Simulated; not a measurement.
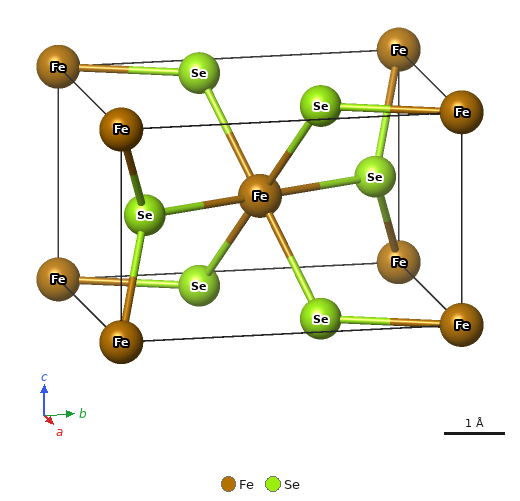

**Figure 1.** The structure as given in the input (ball-and-stick view of the cell of the calculation, seen slightly off an axis). Near neighbours in the crystal (not all of them lie inside the picture): Fe has 6 Se at 2.42 to 2.45 Å; Se has 3 Fe at 2.42 to 2.45 Å and 1 Se at 2.45 Å.

**Geometry relaxation of FeSe2 (part 1 of 2)**

- system: FeSe2 (6 atoms in the cell)
- method: DFT, PBE, plane waves, PAW, Ueff = 4 eV on Fe d, spin-polarised

The structure derives from an entry of the Crystallography Open Database.

## The input
```yaml
crystal:
  lattice:
    - [4.8367218285, 0.0, 0.0]
    - [0.0, 5.8894919884, 0.0]
    - [0.0, 0.0, 3.684271615]
  atoms:
    - { symbol: Fe, position: [0.0, 0.0, 0.0], spin: 0.05 }
    - { symbol: Fe, position: [0.5, 0.5, 0.5], spin: 0.05 }
    - { symbol: Se, position: [0.2034840515, 0.3762320006, 0.0] }
    - { symbol: Se, position: [0.7965159485, 0.6237679994, 0.0] }
    - { symbol: Se, position: [0.7034840515, 0.1237679994, 0.5] }
    - { symbol: Se, position: [0.2965159485, 0.8762320006, 0.5] }
basis:
  ecutwfc: 300
  ecutrho_ratio: 4
kpoints:
  mp_grid: { grid: [4, 4, 4] }
hamiltonian:
  xc: pbe
  hubbard: { sites: [{ species: Fe, l: d, u_eff: 4.0 }] }
scf:
  occupations: { method: gaussian, width: 0.05 }
  lower_state_search: "off"
output:
  forces: true
  stress: true
  eigenvalues: true
  populations: true
magnetization:
  spin_polarized: true
relax:
  f_tol: 0.01
  max_steps: 40
  cell: { stress_tol: 0.1, fix: [volume] }
checkpoint:
  read: start.run
  write: ck
  compress: false
  write_wavefunctions: false
  write_every: 100000
```

Command:
```bash
dft run input.yaml --threads 2 --pin off --max-ram 5120MiB --backend cpu --events-out ev --progress --plain --runs-dir out
```

## Log
```
Warning: basis.ecutwfc = 300 eV is below the records' recommended 420 eV, and the density's cutoff is lower with it unless basis.ecutrho_ratio is high enough to keep the records' density cutoff: compare with a run at a higher cutoff
Warning: basis.ecutrho_ratio = 4 (ecutrho = 1200 eV) is below the records' recommended 1680 eV
Warning: checkpoint.read: spin seed differs: saved 29afaf80f4f2…, current b88ea0f05a6e…; the loaded state replaces the seed-built initial guess (but the starting_ns of a DFT+U solve that opens without the state's occupation matrices), so the run may converge into the producing seed's basin, or, where the symmetry group that follows from this deck's starting moments and starting_ns does not hold the saved magnetisation, lose that magnetisation at its first build. Where atoms have moved since the state was saved, this difference can also decide whether moments are moved with them. A self-consistent run of this deck without the state starts from its starting moments and, under a DFT+U term, its starting_ns
Fe: projections on atomic orbitals take those of the free atom [Ne] 3s2 3p6 3d6 4s2, of charge +0.00 (hamiltonian.pseudopotentials.projection_atoms); the dataset's partial waves leave at most 1.1e-6 of an orbital's norm unspanned inside its sphere
Se: projections on atomic orbitals take those of the free atom [Ar] 3d10 4s2 4p4, of charge +0.00 (hamiltonian.pseudopotentials.projection_atoms); the dataset's partial waves leave at most 2.3e-6 of an orbital's norm unspanned inside its sphere
Engine: dft, x86_64-unknown-linux-gnu
Pseudopotentials: kind: paw
Pseudopotential: Fe, paw, valence charge 16, recommended cutoff 420 eV (normal), Fe.paw
Pseudopotential: Se, paw, valence charge 16, recommended cutoff 420 eV (normal), Se.paw
Functional definition: PBE
  parameter kappa = 0.804
  parameter beta = 0.06672455060314922
  exchange = pbe_x(kappa = kappa, mu = beta*pi^2/3)
  correlation = pbe_c(beta = beta)
Crystal: 6 atoms, lattice volume = 104.950 Å³
Basis set: ecut = 300 eV, 1231 PW (Γ), exchange–correlation on 60×72×48 points (8 copies of the dense FFT grid, shifted against one another)
Bands: 58, of which v1, the nominal top of the filled ones, is band 48 counted from 1 (47 counted from 0)
Symmetry: 8 space group operations
Space group: Pnnm (ITA 58), of the structure as read, at distance tolerance 4.7e-5 Å
Magnetic group: BNS 58.393 (UNI 491), of the structure as read, at distance tolerance 4.7e-5 Å
k-points: 27 of 64
Non-local potential: Fe, projectors of the file, l = 0: 3, l = 1: 2, l = 2: 3, l = 3: 1
Non-local potential: Se, projectors of the file, l = 0: 2, l = 1: 2, l = 2: 3, l = 3: 1
PAW form: soft (Blöchl's): semilocal exchange-correlation on the pseudo side does not see the compensation charge
PAW one-centre angular grid: Fe, 590 points (default); XC on 64 Gauss nodes
PAW one-centre angular grid: Se, 590 points (default); XC on 64 Gauss nodes
Initial density: read from a saved state, or passed on in memory by an earlier SCF of this step, an earlier step, the calling program or the single point that the run made first
Starting moments: Σ|m| = 0.1 μB on 2 of 6 sites; this step starts from the density that it was given
Initial wavefunctions: pseudopotential atomic-orbital guess
Functional: x = pbe(κ = 0.804, μ = 0.2195149727645171), c = pbe(β = 0.06672455060314922)
iter 1 solved again at ethr=1.50e-7 eV; its pass at ethr=3.10e-3 eV (dr2=1.44e-4 eV) is discarded
SCF iter   1: F=—  HF=-30832.507477 eV  |F-HF|=—  |Δ(HF+E_count)|=         —  Δρ=1.79e-4 (↑1.79e-4 ↓1.79e-4)  dr2=1.19e-4  dr2_m=1.03e-12  M=0.000 μB ∫|m|=0.000 μB  β_m=0.30  ethr=1.50e-7  ⟨swp⟩=3.0  Hψ=18443  notcnv=0
preconditioner: auto → Resta (q_TF=auto, 2.688 Å⁻¹)  ε∞=7.4  [insulator: Δε(μ)=1.427 eV  Ē_g=9.081 eV  σ=0.050 eV  W_gap=1.00  n_scr=34 (ndim 8)  ℏωp=22.9 eV  f_vac=0.015  D(μ)=0.00/eV (n_scr^D=0)  ε∞_Penn≈7.4]
spin=Collinear: Resta preconditioning applied to the charge; magnetization (m = ρ↑ − ρ↓) channel mixes plain (no charge-response kernel on spin).
SCF iter   2: F=—  HF=-30832.507472 eV  |F-HF|=—  |Δ(HF+E_count)|=   4.64e-6  Δρ=1.01e-4 (↑1.01e-4 ↓1.01e-4)  dr2=1.94e-5  dr2_m=9.50e-13  M=0.000 μB ∫|m|=0.000 μB  β_m=0.33  ethr=1.24e-7  ⟨swp⟩=2.0  Hψ=3486  notcnv=0
SCF iter   3: F=—  HF=-30832.507471 eV  |F-HF|=—  |Δ(HF+E_count)|=   6.51e-7  Δρ=7.43e-5 (↑7.43e-5 ↓7.43e-5)  dr2=1.26e-5  dr2_m=9.04e-13  M=0.000 μB ∫|m|=0.000 μB  β_m=0.23  ethr=2.02e-8  ⟨swp⟩=2.0  Hψ=3562  notcnv=0
SCF iter   4: F=—  HF=-30832.507473 eV  |F-HF|=—  |Δ(HF+E_count)|=   1.76e-6  Δρ=4.75e-5 (↑4.74e-5 ↓4.75e-5)  dr2=4.08e-6  dr2_m=9.23e-13  M=0.000 μB ∫|m|=0.000 μB  β_m=0.57  ethr=1.31e-8  ⟨swp⟩=1.1  Hψ=3136  notcnv=0
SCF iter   5: F=-30832.507475 eV  HF=-30832.507475 eV  |F-HF|=1.15e-8  |Δ(HF+E_count)|=   1.55e-6  Δρ=4.48e-6 (↑4.46e-6 ↓4.48e-6)  dr2=3.90e-8  dr2_m=6.82e-13  M=0.000 μB ∫|m|=0.000 μB  ethr=1.04e-10  ⟨swp⟩=3.3  Hψ=11882  notcnv=0
WARN: the starting moments were not kept: the SCF closed with an absolute magnetisation of 2.2e-5 μB, where they sum to 0.1 μB in size (2 sites). That is at most 0.1 of that sum. Measured as dr2_m measures the in/out step, that magnetisation stands 1.5e-10 eV from none, at or under the dr2_threshold of 1.0e-7 eV: it is no larger than a step whose dr2_m would equal this threshold. The system may hold no moment; this SCF shows only that its start led to no more than that. This SCF took its magnetisation from a saved state (the deck's checkpoint.read, a session's seed or a resume), or from the single point or search that the run made first, and not from the starting moments. Where the run's atoms have moved since that state, how it is taken is a key of its own (checkpoint.density_extrapolation: follow_atoms, where typed, takes the whole of its magnetisation to them with its atoms, but for some exceptions; the density_extrapolation keyword of a session's seed is the same key). To be rid of a resumed run's state, run its deck in a fresh run directory. To be rid of the state of a single point that the run made first, give starting moments in the input or, where a deck that gives them still makes one, type scf.lower_state_search: off. To try another start, run it without that state.
SCF 1 converged in 5 iterations: F = -30832.507475 eV  dr2 = 3.90e-8
  greatest PAW one-centre occupation: 1.003 electrons in one spin orbital (limit 2), on the Fe atom at site 1 (counted from 0), in its partial waves of l = 1
relax step   1: F+E_penalty+E_count = -30832.50747479 eV  Δ(F+E_penalty+E_count) = +0.000e0 eV  max|allowed force component| = 7.102e-3 eV/Å  Δτ_max = 0.0000 Å  P = +0.112 GPa  Ω = 104.950 Å³  fix = [volume]  reactions: volume +0.112 GPa  (5 SCF iters, dr2 threshold 1.00e-7 eV, accepted)
Basis set: ecut = 300 eV, 1239 PW (Γ), exchange–correlation on 60×72×48 points (8 copies of the dense FFT grid, shifted against one another)
Initial density: handed on by an earlier stage of this run
Initial wavefunctions: those handed on with the density
iter 1 solved again at ethr=9.23e-8 eV; its pass at ethr=3.10e-3 eV (dr2=8.86e-5 eV) is discarded
SCF iter   1: F=—  HF=-30832.506623 eV  |F-HF|=—  |Δ(HF+E_count)|=         —  Δρ=2.84e-4 (↑2.84e-4 ↓2.84e-4)  dr2=9.37e-5  dr2_m=4.48e-8  M=0.000 μB ∫|m|=0.000 μB  β_m=0.30  ethr=9.23e-8  ⟨swp⟩=3.0  Hψ=13740  notcnv=0
preconditioner: auto → Resta (q_TF=auto, 2.688 Å⁻¹)  ε∞=7.4  [insulator: Δε(μ)=1.448 eV  Ē_g=9.081 eV  σ=0.050 eV  W_gap=1.00  n_scr=34 (ndim 8)  ℏωp=22.9 eV  f_vac=0.015  D(μ)=0.00/eV (n_scr^D=0)  ε∞_Penn≈7.4]
spin=Collinear: Resta preconditioning applied to the charge; magnetization (m = ρ↑ − ρ↓) channel mixes plain (no charge-response kernel on spin).
SCF iter   2: F=—  HF=-30832.506660 eV  |F-HF|=—  |Δ(HF+E_count)|=   3.72e-5  Δρ=2.07e-4 (↑2.06e-4 ↓2.07e-4)  dr2=4.71e-5  dr2_m=2.27e-8  M=0.000 μB ∫|m|=0.000 μB  β_m=0.62  ethr=9.23e-8  ⟨swp⟩=1.0  Hψ=3136  notcnv=0
SCF iter   3: F=—  HF=-30832.506713 eV  |F-HF|=—  |Δ(HF+E_count)|=   5.27e-5  Δρ=1.58e-4 (↑1.57e-4 ↓1.58e-4)  dr2=8.13e-5  dr2_m=1.82e-9  M=0.000 μB ∫|m|=0.000 μB  β_m=0.59  ethr=4.91e-8  ⟨swp⟩=2.0  Hψ=5571  notcnv=0
SCF iter   4: F=—  HF=-30832.506711 eV  |F-HF|=—  |Δ(HF+E_count)|=   1.64e-6  Δρ=4.32e-5 (↑4.32e-5 ↓4.23e-5)  dr2=2.19e-6  dr2_m=5.45e-10  M=0.000 μB ∫|m|=0.000 μB  β_m=0.79  ethr=4.91e-8  ⟨swp⟩=2.0  Hψ=3784  notcnv=0
SCF iter   5: F=-30832.506712 eV  HF=-30832.506712 eV  |F-HF|=2.50e-8  |Δ(HF+E_count)|=   8.61e-7  Δρ=7.42e-6 (↑7.40e-6 ↓7.42e-6)  dr2=9.21e-8  dr2_m=1.19e-12  M=0.000 μB ∫|m|=0.000 μB  ethr=1.38e-10  ⟨swp⟩=2.7  Hψ=11544  notcnv=0
the starting moments were not kept: the SCF closed with an absolute magnetisation of 2.7e-5 μB, where they sum to 0.1 μB in size (2 sites). That is at most 0.1 of that sum. Measured as dr2_m measures the in/out step, that magnetisation stands 2.8e-10 eV from none, at or under the dr2_threshold of 1.3e-7 eV: it is no larger than a step whose dr2_m would equal this threshold.
SCF 2 converged in 5 iterations: F = -30832.506712 eV  dr2 = 9.21e-8
relax step   2: F+E_penalty+E_count = -30832.50671197 eV  Δ(F+E_penalty+E_count) = +7.628e-4 eV  max|allowed force component| = 1.003e-2 eV/Å  Δτ_max = 0.0021 Å  P = +0.145 GPa  Ω = 104.950 Å³  energy of the carried Pulay correction = -3.016e-4 eV  fix = [volume]  (5 SCF iters, dr2 threshold 1.32e-7 eV, rejected (line search))
iter 1 solved again at ethr=4.21e-8 eV; its pass at ethr=3.10e-3 eV (dr2=4.05e-5 eV) is discarded
SCF iter   1: F=—  HF=-30832.507474 eV  |F-HF|=—  |Δ(HF+E_count)|=         —  Δρ=1.93e-4 (↑1.93e-4 ↓1.93e-4)  dr2=4.02e-5  dr2_m=2.10e-8  M=0.000 μB ∫|m|=0.000 μB  β_m=0.30  ethr=4.21e-8  ⟨swp⟩=3.0  Hψ=13494  notcnv=0
preconditioner: auto → Resta (q_TF=auto, 2.688 Å⁻¹)  ε∞=7.4  [insulator: Δε(μ)=1.436 eV  Ē_g=9.081 eV  σ=0.050 eV  W_gap=1.00  n_scr=34 (ndim 8)  ℏωp=22.9 eV  f_vac=0.015  D(μ)=0.00/eV (n_scr^D=0)  ε∞_Penn≈7.4]
spin=Collinear: Resta preconditioning applied to the charge; magnetization (m = ρ↑ − ρ↓) channel mixes plain (no charge-response kernel on spin).
SCF iter   2: F=—  HF=-30832.507497 eV  |F-HF|=—  |Δ(HF+E_count)|=   2.26e-5  Δρ=1.41e-4 (↑1.40e-4 ↓1.41e-4)  dr2=2.02e-5  dr2_m=1.06e-8  M=0.000 μB ∫|m|=0.000 μB  β_m=0.62  ethr=4.19e-8  ⟨swp⟩=1.0  Hψ=3138  notcnv=0
SCF iter   3: F=—  HF=-30832.507515 eV  |F-HF|=—  |Δ(HF+E_count)|=   1.83e-5  Δρ=1.07e-4 (↑1.06e-4 ↓1.07e-4)  dr2=3.67e-5  dr2_m=8.03e-10  M=0.000 μB ∫|m|=0.000 μB  β_m=0.59  ethr=2.10e-8  ⟨swp⟩=2.0  Hψ=5573  notcnv=0
SCF iter   4: F=—  HF=-30832.507513 eV  |F-HF|=—  |Δ(HF+E_count)|=   1.56e-6  Δρ=2.95e-5 (↑2.95e-5 ↓2.89e-5)  dr2=9.68e-7  dr2_m=3.01e-10  M=0.000 μB ∫|m|=0.000 μB  β_m=0.78  ethr=2.10e-8  ⟨swp⟩=2.0  Hψ=3776  notcnv=0
SCF iter   5: F=—  HF=-30832.507518 eV  |F-HF|=—  |Δ(HF+E_count)|=   4.95e-6  Δρ=5.14e-6 (↑5.14e-6 ↓5.13e-6)  dr2=4.86e-8  dr2_m=1.42e-12  M=0.000 μB ∫|m|=0.000 μB  β_m=0.85  ethr=1.01e-9  ⟨swp⟩=2.6  Hψ=5040  notcnv=0
SCF iter   6: F=—  HF=-30832.507518 eV  |F-HF|=—  |Δ(HF+E_count)|=   3.30e-8  Δρ=2.49e-6 (↑2.49e-6 ↓2.46e-6)  dr2=1.01e-8  dr2_m=2.56e-13  M=0.000 μB ∫|m|=0.000 μB  β_m=0.92  ethr=5.07e-11  ⟨swp⟩=2.0  Hψ=5292  notcnv=0
SCF iter   7: F=—  HF=-30832.507518 eV  |F-HF|=—  |Δ(HF+E_count)|=   1.38e-8  Δρ=1.30e-6 (↑1.30e-6 ↓1.28e-6)  dr2=4.10e-9  dr2_m=2.09e-13  M=0.000 μB ∫|m|=0.000 μB  β_m=0.96  ethr=1.06e-11  ⟨swp⟩=2.0  Hψ=5223  notcnv=0
SCF iter   8: F=—  HF=-30832.507518 eV  |F-HF|=—  |Δ(HF+E_count)|=   2.63e-9  Δρ=4.62e-7 (↑4.62e-7 ↓4.59e-7)  dr2=7.74e-10  dr2_m=1.78e-13  M=0.000 μB ∫|m|=0.000 μB  β_m=0.98  ethr=4.27e-12  ⟨swp⟩=2.1  Hψ=4044  notcnv=0
SCF iter   9: F=-30832.507518 eV  HF=-30832.507518 eV  |F-HF|=0.00e0  |Δ(HF+E_count)|=  3.64e-11  Δρ=8.85e-8 (↑8.85e-8 ↓7.13e-8)  dr2=1.76e-11  dr2_m=1.51e-13  M=0.000 μB ∫|m|=0.000 μB  ethr=1.00e-12  ⟨swp⟩=3.1  Hψ=8536  notcnv=0
the starting moments were not kept: the SCF closed with an absolute magnetisation of 1.0e-5 μB, where they sum to 0.1 μB in size (2 sites). That is at most 0.1 of that sum. Measured as dr2_m measures the in/out step, that magnetisation stands 3.5e-11 eV from none, at or under the dr2_threshold of 2.4e-10 eV: it is no larger than a step whose dr2_m would equal this threshold.
SCF 3 converged in 9 iterations: F = -30832.507518 eV  dr2 = 1.76e-11
relax step   3: F+E_penalty+E_count = -30832.50751833 eV  Δ(F+E_penalty+E_count) = -4.354e-5 eV  max|allowed force component| = 4.059e-3 eV/Å  Δτ_max = 0.0007 Å  P = +0.127 GPa  Ω = 104.950 Å³  energy of the carried Pulay correction = -9.019e-5 eV  fix = [volume]  reactions: volume +0.127 GPa  (9 SCF iters, accepted)
Initial wavefunctions: pseudopotential atomic-orbital guess (no wavefunctions were taken with the density)
iter 1 solved again at ethr=8.87e-8 eV; its pass at ethr=3.10e-3 eV (dr2=8.52e-5 eV) is discarded
SCF iter   1: F=—  HF=-30832.504925 eV  |F-HF|=—  |Δ(HF+E_count)|=         —  Δρ=6.38e-5 (↑6.38e-5 ↓6.38e-5)  dr2=8.16e-7  dr2_m=1.31e-13  M=0.000 μB ∫|m|=0.000 μB  β_m=0.30  ethr=8.87e-8  ⟨swp⟩=3.0  Hψ=18655  notcnv=0
preconditioner: auto → Resta (q_TF=auto, 2.688 Å⁻¹)  ε∞=7.4  [insulator: Δε(μ)=1.435 eV  Ē_g=9.081 eV  σ=0.050 eV  W_gap=1.00  n_scr=34 (ndim 8)  ℏωp=22.9 eV  f_vac=0.015  D(μ)=0.00/eV (n_scr^D=0)  ε∞_Penn≈7.4]
spin=Collinear: Resta preconditioning applied to the charge; magnetization (m = ρ↑ − ρ↓) channel mixes plain (no charge-response kernel on spin).
SCF iter   2: F=—  HF=-30832.504979 eV  |F-HF|=—  |Δ(HF+E_count)|=   5.41e-5  Δρ=4.58e-5 (↑4.58e-5 ↓4.58e-5)  dr2=6.87e-7  dr2_m=1.63e-13  M=0.000 μB ∫|m|=0.000 μB  β_m=0.55  ethr=8.50e-10  ⟨swp⟩=2.0  Hψ=4031  notcnv=0
SCF iter   3: F=—  HF=-30832.505021 eV  |F-HF|=—  |Δ(HF+E_count)|=   4.19e-5  Δρ=2.11e-5 (↑2.11e-5 ↓2.11e-5)  dr2=1.07e-7  dr2_m=1.34e-13  M=0.000 μB ∫|m|=0.000 μB  β_m=0.67  ethr=7.16e-10  ⟨swp⟩=1.1  Hψ=3148  notcnv=0
SCF iter   4: F=—  HF=-30832.505033 eV  |F-HF|=—  |Δ(HF+E_count)|=   1.14e-5  Δρ=1.90e-6 (↑1.90e-6 ↓1.89e-6)  dr2=7.29e-9  dr2_m=1.28e-13  M=0.000 μB ∫|m|=0.000 μB  β_m=0.77  ethr=1.11e-10  ⟨swp⟩=2.1  Hψ=4013  notcnv=0
SCF iter   5: F=—  HF=-30832.505033 eV  |F-HF|=—  |Δ(HF+E_count)|=   1.91e-8  Δρ=1.39e-6 (↑1.39e-6 ↓1.39e-6)  dr2=6.63e-9  dr2_m=1.06e-13  M=0.000 μB ∫|m|=0.000 μB  β_m=0.89  ethr=7.60e-12  ⟨swp⟩=2.7  Hψ=5496  notcnv=0
SCF iter   6: F=—  HF=-30832.505033 eV  |F-HF|=—  |Δ(HF+E_count)|=  2.18e-11  Δρ=7.28e-7 (↑7.25e-7 ↓7.28e-7)  dr2=2.11e-9  dr2_m=8.44e-14  M=0.000 μB ∫|m|=0.000 μB  β_m=0.94  ethr=6.91e-12  ⟨swp⟩=2.2  Hψ=4181  notcnv=0
SCF iter   7: F=—  HF=-30832.505033 eV  |F-HF|=—  |Δ(HF+E_count)|=  1.24e-10  Δρ=2.68e-7 (↑2.66e-7 ↓2.68e-7)  dr2=2.66e-10  dr2_m=7.87e-14  M=0.000 μB ∫|m|=0.000 μB  β_m=0.96  ethr=2.20e-12  ⟨swp⟩=1.0  Hψ=3132  notcnv=0
SCF iter   8: F=-30832.505033 eV  HF=-30832.505033 eV  |F-HF|=7.28e-12  |Δ(HF+E_count)|=  1.46e-11  Δρ=2.99e-8 (↑2.99e-8 ↓2.09e-8)  dr2=4.46e-13  dr2_m=6.80e-14  M=0.000 μB ∫|m|=0.000 μB  ethr=1.00e-12  ⟨swp⟩=3.0  Hψ=8531  notcnv=0
the starting moments were not kept: the SCF closed with an absolute magnetisation of 6.9e-6 μB, where they sum to 0.1 μB in size (2 sites). That is at most 0.1 of that sum. Measured as dr2_m measures the in/out step, that magnetisation stands 1.5e-11 eV from none, at or under the dr2_threshold of 2.4e-10 eV: it is no larger than a step whose dr2_m would equal this threshold.
SCF 4 converged in 8 iterations: F = -30832.505033 eV  dr2 = 4.46e-13
relax step   4: F+E_penalty+E_count = -30832.50503272 eV  Δ(F+E_penalty+E_count) = +2.486e-3 eV  max|allowed force component| = 4.341e-3 eV/Å  Δτ_max = 0.0000 Å  P = +0.130 GPa  Ω = 104.950 Å³  fix = [volume]  reactions: volume +0.130 GPa  stress off target by 8.83e-2 GPa on what of the cell is left free  SCF on the basis re-selected at this cell (its energy is not comparable with the rows above)  (8 SCF iters)
```

Run time: a run of the calculation behind this (6 atoms in its input) needed 36 s of wall time on 2 threads of Intel Xeon Platinum 8259CL (Skylake/Cascade Lake), with a peak memory of 0.62 GiB. The host was shared, and the program was a development build.
